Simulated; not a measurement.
# Mn on the Ge site in Ge₃N₄: how the atoms around it move

Mn on the Ge site in Ge₃N₄, a crystal with space group P6₃/m: charge state −2, in a supercell of 56 atoms whose total spin moment was set to 1 μB. The atoms were relaxed with PBEsol.

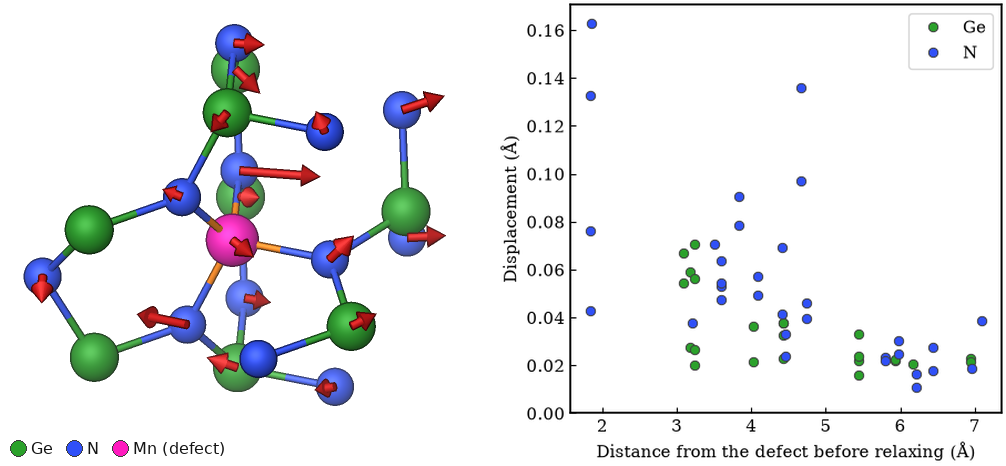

Left: the surroundings of the defect before relaxing, with arrows 9 times as long as the displacements. Right: how far each other atom moves.

The nearest neighbours of the Mn atom are four N. Their distance from it grows from 1.84 to 1.88 Å on average. They don't all do so alike: afterwards they lie between 1.83 and 1.90 Å away. Most of their motion is sideways. The largest displacement of another atom is 0.16 Å; beyond 4.0 Å, half the shortest distance between a defect and its periodic image, no atom moves by more than 0.14 Å.

Cost of the run (relaxation of atoms, PBEsol, spin-polarised, MnGe23N32, 56 atoms, charge -2, k-mesh 1×1×1, cutoff 420 eV): 4.3 min of wall time on 4 threads of Intel Xeon Platinum 8223CL at 3.00GHz (Skylake/Cascade Lake), shared host.
